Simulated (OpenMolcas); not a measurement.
# Multiconfigurational calculation, with input and output: Mn³⁺

System: Mn³⁺, among 6 point charges of −1.5 e at 1.63 Å, trigonal antiprism (D3d), axial distortion 0.98, whose field is part of the energies.
Method: state-averaged SS-CASPT2, IPEA shift 0.25, imaginary shift 0.1 hartree, closed shells 3s 3p correlated, active space 4 electrons in the shell 3d, basis ANO-RCC-VDZP, DKH2 scalar Hamiltonian, spin-orbit coupling by RASSI with atomic mean-field integrals (OpenMolcas).

**The input**
```
&GATEWAY
Coord
1

Mn 0.0 0.0 0.0
Basis=ANO-RCC-VDZP
Group=XYZ
NoMove
AngMom=0.0 0.0 0.0
AMFI
XField
3 Angstrom 0
0.000000 1.312667 0.966336 -1.500000
1.136803 -0.656334 0.966336 -1.500000
1.136803 0.656334 -0.966336 -1.500000
&SEWARD
&RASSCF
FileOrb=start.orb
Symmetry=1
Spin=5
nActEl=4 0 0
Inactive=3 6
Ras2=5 0
CIRoot=5 5 1
SDav=5
CIMx=300
Iter=120 100
PrWF=0.3
OrbListing=Nothing
MaxOrb=0
>>> COPY $Project.JobIph JOB001
&RASSCF
FileOrb=start.orb
Symmetry=1
Spin=3
nActEl=4 0 0
Inactive=3 6
Ras2=5 0
CIRoot=45 45 1
SDav=45
CIMx=300
Iter=120 100
PrWF=0.3
OrbListing=Nothing
MaxOrb=0
>>> COPY $Project.JobIph JOB002
&RASSCF
FileOrb=start.orb
Symmetry=1
Spin=1
nActEl=4 0 0
Inactive=3 6
Ras2=5 0
CIRoot=50 50 1
SDav=50
CIMx=300
Iter=120 100
PrWF=0.3
OrbListing=Nothing
MaxOrb=0
>>> COPY $Project.JobIph JOB003
&RASSI
NrOfJobIphs=3 5 45 50
1 2 3 4 5
1 2 3 4 5 6 7 8 9 10 11 12 13 14 15 16 17 18 19 20 21 22 23 24 25 26 27
28 29 30 31 32 33 34 35 36 37 38 39 40 41 42 43 44 45
1 2 3 4 5 6 7 8 9 10 11 12 13 14 15 16 17 18 19 20 21 22 23 24 25 26 27
28 29 30 31 32 33 34 35 36 37 38 39 40 41 42 43 44 45 46 47 48 49 50
IphNames
JOB001
JOB002
JOB003
EJob
SpinOrbit
DIPRint=1.0
SOCoupling=1000.0
Subsets=2
Property=9
'ANGMOM' 1 'ANGMOM' 2 'ANGMOM' 3 'MLTPL  1' 1 'MLTPL  1' 2 'MLTPL  1' 3
'AMFI' 1 'AMFI' 2 'AMFI' 3
SOProperty=3
'ANGMOM' 1 'ANGMOM' 2 'ANGMOM' 3
>>> COPY JOB001 $Project.JobIph
&CASPT2
Multistate=5 1 2 3 4 5
NoMult
Frozen=2 3
IPEA=0.25
Imaginary=0.1
MaxIter=60
WThr=0.0 0.3 0.05
PrWF=0.5
NoMix
>>> COPY JOB002 $Project.JobIph
&CASPT2
Multistate=45 1 2 3 4 5 6 7 8 9 10 11 12 13 14 15 16 17 18 19 20 21 22
23 24 25 26 27 28 29 30 31 32 33 34 35 36 37 38 39 40 41 42 43 44 45
NoMult
Frozen=2 3
IPEA=0.25
Imaginary=0.1
MaxIter=60
WThr=0.0 0.3 0.05
PrWF=0.5
NoMix
>>> COPY JOB003 $Project.JobIph
&CASPT2
Multistate=50 1 2 3 4 5 6 7 8 9 10 11 12 13 14 15 16 17 18 19 20 21 22
23 24 25 26 27 28 29 30 31 32 33 34 35 36 37 38 39 40 41 42 43 44 45 46
47 48 49 50
NoMult
Frozen=2 3
IPEA=0.25
Imaginary=0.1
MaxIter=60
WThr=0.0 0.3 0.05
PrWF=0.5
NoMix
```

The file start.orb holds starting orbitals from an earlier step. A driver script formed the levels outside the program, from RASSI's spin-orbit matrix and the CASPT2 energies (for multi-state variants, the effective Hamiltonian), averaged over the components of each term or state. The log and the time are those of the CASPT2 step.

Command:
```bash
OMP_NUM_THREADS=1 MOLCAS_MEM=1689 MOLCAS_PROJECT=a pymolcas a.inp > a.log  # once for each step of the input, in one work folder
```

**The program's output (extracts)**
```
--- CASPT2 ---
Orbital specifications:
      -----------------------

      Symmetry species                           1   2
                                                ag  au
      Frozen orbitals                            2   3
      Inactive orbitals                          1   3
      Active orbitals                            5   0
      Secondary orbitals                         7  13
      Deleted orbitals                           0   0
      Number of basis functions                 15  19
Type of calculation                        SS-CASPT2
      Fock operator                              state-specific
      IPEA shift                                 0.25
      Real shift                                 0.00
      Imaginary shift                            0.10
      The input orbitals will be transformed to quasi-canonical
Reference energy:       -1164.1973840264
      E2 (Non-variational):      -0.2662036580
      Shift correction:          -0.0000880068
      E2 (Variational):          -0.2662916648
      Total energy:           -1164.4636756912
      Residual norm:              0.0000002243
      Reference weight:           0.95829
      Contributions to the CASPT2 correlation energy
      Active & Virtual Only:         -0.0351559993
      One Inactive Excited:          -0.1288500749
      Two Inactive Excited:          -0.1021975837
Reference energy:       -1164.1973839897
      E2 (Non-variational):      -0.2661211240
      Shift correction:          -0.0000876922
      E2 (Variational):          -0.2662088162
      Total energy:           -1164.4635928058
      Residual norm:              0.0000002397
      Reference weight:           0.95835
      Contributions to the CASPT2 correlation energy
      Active & Virtual Only:         -0.0350788163
      One Inactive Excited:          -0.1288632910
      Two Inactive Excited:          -0.1021790167
::    CASPT2 Root  1     Total energy:  -1164.46367569
::    CASPT2 Root  2     Total energy:  -1164.46359281
::    CASPT2 Root  3     Total energy:  -1164.42968872
::    CASPT2 Root  4     Total energy:  -1164.42642131
::    CASPT2 Root  5     Total energy:  -1164.42632577
--- CASPT2 ---
Orbital specifications:
      -----------------------

      Symmetry species                           1   2
                                                ag  au
      Frozen orbitals                            2   3
      Inactive orbitals                          1   3
      Active orbitals                            5   0
      Secondary orbitals                         7  13
      Deleted orbitals                           0   0
      Number of basis functions                 15  19
Type of calculation                        SS-CASPT2
      Fock operator                              state-specific
      IPEA shift                                 0.25
      Real shift                                 0.00
      Imaginary shift                            0.10
      The input orbitals will be transformed to quasi-canonical
Reference energy:       -1164.1131093794
      E2 (Non-variational):      -0.2714598930
      Shift correction:          -0.0000949942
      E2 (Variational):          -0.2715548872
      Total energy:           -1164.3846642666
      Residual norm:              0.0000001749
      Reference weight:           0.95716
      Contributions to the CASPT2 correlation energy
      Active & Virtual Only:         -0.0386962264
      One Inactive Excited:          -0.1301412316
      Two Inactive Excited:          -0.1026224349
Reference energy:       -1164.1131093730
      E2 (Non-variational):      -0.2715457681
      Shift correction:          -0.0000951792
      E2 (Variational):          -0.2716409474
      Total energy:           -1164.3847503203
      Residual norm:              0.0000002151
      Reference weight:           0.95714
      Contributions to the CASPT2 correlation energy
      Active & Virtual Only:         -0.0386613871
      One Inactive Excited:          -0.1302631157
      Two Inactive Excited:          -0.1026212654
::    CASPT2 Root  1     Total energy:  -1164.38466427
::    CASPT2 Root  2     Total energy:  -1164.38475032
::    CASPT2 Root  3     Total energy:  -1164.38225547
::    CASPT2 Root  4     Total energy:  -1164.36044216
::    CASPT2 Root  5     Total energy:  -1164.36020725
::    CASPT2 Root  6     Total energy:  -1164.36221530
::    CASPT2 Root  7     Total energy:  -1164.36087271
::    CASPT2 Root  8     Total energy:  -1164.36091475
::    CASPT2 Root  9     Total energy:  -1164.35734608
::    CASPT2 Root 10     Total energy:  -1164.35745330
::    CASPT2 Root 11     Total energy:  -1164.35675527
::    CASPT2 Root 12     Total energy:  -1164.35314635
::    CASPT2 Root 13     Total energy:  -1164.34608057
::    CASPT2 Root 14     Total energy:  -1164.32784521
::    CASPT2 Root 15     Total energy:  -1164.32778175
::    CASPT2 Root 16     Total energy:  -1164.32456389
::    CASPT2 Root 17     Total energy:  -1164.32916183
::    CASPT2 Root 18     Total energy:  -1164.32908522
::    CASPT2 Root 19     Total energy:  -1164.32077716
::    CASPT2 Root 20     Total energy:  -1164.32377491
::    CASPT2 Root 21     Total energy:  -1164.32388694
::    CASPT2 Root 22     Total energy:  -1164.31871486
::    CASPT2 Root 23     Total energy:  -1164.31702356
::    CASPT2 Root 24     Total energy:  -1164.31716670
::    CASPT2 Root 25     Total energy:  -1164.29609637
::    CASPT2 Root 26     Total energy:  -1164.29496369
::    CASPT2 Root 27     Total energy:  -1164.29506679
::    CASPT2 Root 28     Total energy:  -1164.28863686
::    CASPT2 Root 29     Total energy:  -1164.28831556
::    CASPT2 Root 30     Total energy:  -1164.28842519
--- CASPT2 ---
Orbital specifications:
      -----------------------

      Symmetry species                           1   2
                                                ag  au
      Frozen orbitals                            2   3
      Inactive orbitals                          1   3
      Active orbitals                            5   0
      Secondary orbitals                         7  13
      Deleted orbitals                           0   0
      Number of basis functions                 15  19
Type of calculation                        SS-CASPT2
      Fock operator                              state-specific
      IPEA shift                                 0.25
      Real shift                                 0.00
      Imaginary shift                            0.10
      The input orbitals will be transformed to quasi-canonical
Reference energy:       -1164.0599826911
      E2 (Non-variational):      -0.2775170907
      Shift correction:          -0.0001022104
      E2 (Variational):          -0.2776193011
      Total energy:           -1164.3376019921
      Residual norm:              0.0000006422
      Reference weight:           0.95580
      Contributions to the CASPT2 correlation energy
      Active & Virtual Only:         -0.0398499221
      One Inactive Excited:          -0.1344484299
      Two Inactive Excited:          -0.1032187386
Reference energy:       -1164.0593734326
      E2 (Non-variational):      -0.2772167916
      Shift correction:          -0.0001014030
      E2 (Variational):          -0.2773181946
      Total energy:           -1164.3366916272
      Residual norm:              0.0000006695
      Reference weight:           0.95576
      Contributions to the CASPT2 correlation energy
      Active & Virtual Only:         -0.0396440001
      One Inactive Excited:          -0.1349566674
      Two Inactive Excited:          -0.1026161241
::    CASPT2 Root  1     Total energy:  -1164.33760199
::    CASPT2 Root  2     Total energy:  -1164.33669163
::    CASPT2 Root  3     Total energy:  -1164.33669834
::    CASPT2 Root  4     Total energy:  -1164.33144051
::    CASPT2 Root  5     Total energy:  -1164.33151313
::    CASPT2 Root  6     Total energy:  -1164.32443527
::    CASPT2 Root  7     Total energy:  -1164.31071238
::    CASPT2 Root  8     Total energy:  -1164.31407348
::    CASPT2 Root  9     Total energy:  -1164.31429579
::    CASPT2 Root 10     Total energy:  -1164.31183575
::    CASPT2 Root 11     Total energy:  -1164.30915533
::    CASPT2 Root 12     Total energy:  -1164.30731734
::    CASPT2 Root 13     Total energy:  -1164.30723731
::    CASPT2 Root 14     Total energy:  -1164.29195188
::    CASPT2 Root 15     Total energy:  -1164.29238724
::    CASPT2 Root 16     Total energy:  -1164.27554676
::    CASPT2 Root 17     Total energy:  -1164.27431280
::    CASPT2 Root 18     Total energy:  -1164.27456095
::    CASPT2 Root 19     Total energy:  -1164.27581953
::    CASPT2 Root 20     Total energy:  -1164.27291860
::    CASPT2 Root 21     Total energy:  -1164.27239786
::    CASPT2 Root 22     Total energy:  -1164.24734866
::    CASPT2 Root 23     Total energy:  -1164.24593725
::    CASPT2 Root 24     Total energy:  -1164.24612210
::    CASPT2 Root 25     Total energy:  -1164.24239482
::    CASPT2 Root 26     Total energy:  -1164.24228090
::    CASPT2 Root 27     Total energy:  -1164.23942042
::    CASPT2 Root 28     Total energy:  -1164.22414667
::    CASPT2 Root 29     Total energy:  -1164.23011852
::    CASPT2 Root 30     Total energy:  -1164.23015488
```

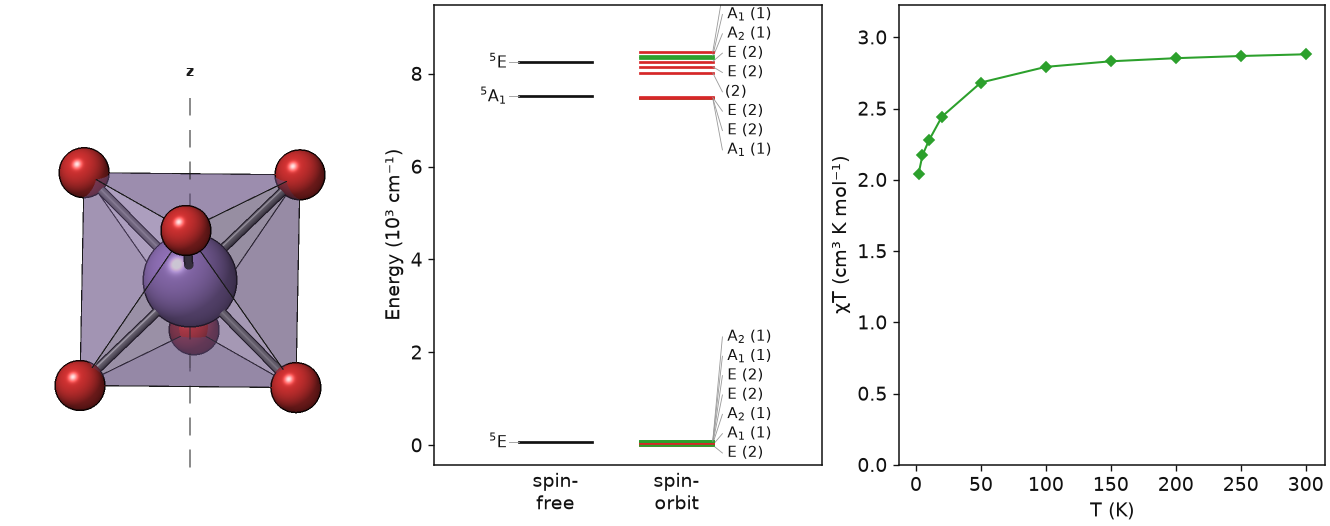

*Mn³⁺ (3d⁴) among 6 point charges of −1.5 e at 1.63 Å, arranged as: trigonal antiprism (D3d), axial distortion 0.98, with its levels and susceptibility. Labels give the representation in O, Td, D4 or D3 as the site allows (double group for half-integer spin) where it could be assigned and, in brackets, the degeneracy; spin-free states, where drawn, share the zero of the spin-orbit levels. Powder susceptibility by Van Vleck's formula.*

The ground level is E, doubly degenerate, 100 % from states of spin multiplicity 5. Its principal g values are 0.00, 0.00 and 6.91, easy-axis. The next level lies at 2.8 cm⁻¹ (A₁). The lowest spin-free state is ⁵E, from the free-ion D term; of the same spin there follow at 7,450 cm⁻¹ (⁵A₁) and 8,180 cm⁻¹ (⁵E) above it. χT is 2.04 cm³ K mol⁻¹ at 2 K and 2.88 at 300 K, an effective moment of 4.80 μB.

**Key numbers**

- outcome: converged
- energy of the lowest spin-free term: −1164.46363 hartree
- energy of the lowest spin-orbit level: −1164.46397 hartree
- CASPT2 correlation energy: −0.2663 hartree
- largest spread among components of a term: 188.8 cm⁻¹
- lowest reference weight: 0.942
- hardware: 1 thread of Intel Xeon (Granite Rapids), 64 GiB of memory available, shared host
- wall time: 3.9 s

**Notes**

The components of ¹E, which symmetry makes degenerate, are split by 189 cm⁻¹ in CASPT2, and those of 7 more by over 50 cm⁻¹. This is an artefact; the levels of such states rest on averages and are uncertain by about as much. To bear in mind: point charges lack covalency, field too small at true ligand charges; small active space favours high spin, ground spin may be wrong.
